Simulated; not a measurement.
# A sum rule for AgBr

AgBr, cubic, space group Fm3̄m (No. 225), with a = 5.740 Å. The run used PBE, from independent transitions between the bands, on a mesh of 4 × 4 × 4 k-points, with Gaussian lines of 0.25 eV full width.

All transitions between bands add to the electrons' share of the dielectric constant, ε∞, each weighted by the inverse of its energy.

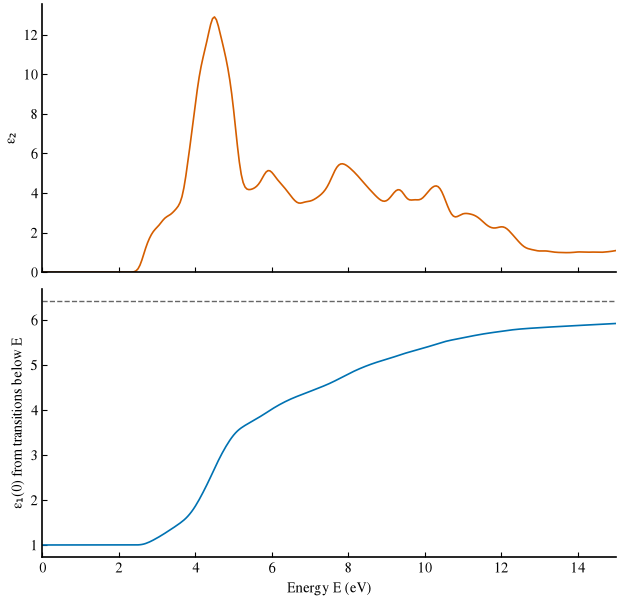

The lower curve adds up the transitions by ε₁(0) = 1 + (2/π) ∫ ε₂(E)/E dE, from zero to the energy on the axis. The dashed line marks where the run's own curve of ε₁ starts, 6.41. Half of what exceeds 1 is reached at 5.4 eV; transitions above 8 eV add 1.61. The integral ends at 5.92; the missing 0.49 belongs to transitions beyond the plot. Weighted with E instead of 1/E, the same integral counts electrons: up to 15 eV it comes to 7.5 electrons for each AgBr.

Without local fields ε∞ as a rule comes out larger than with them. Excitons are missing, so measured absorption is stronger near its onset. PBE as a rule gives too small a gap, and with it too large a dielectric constant.

Unless a measurement is named, the values are calculated.

Run time: 2.3 s on 4 threads of Arm Neoverse V1, shared host (SCF and optical response, PBE, AgBr, 2 atoms, k-mesh 7×7×7, cutoff 420 eV, dense mesh 4×4×4).
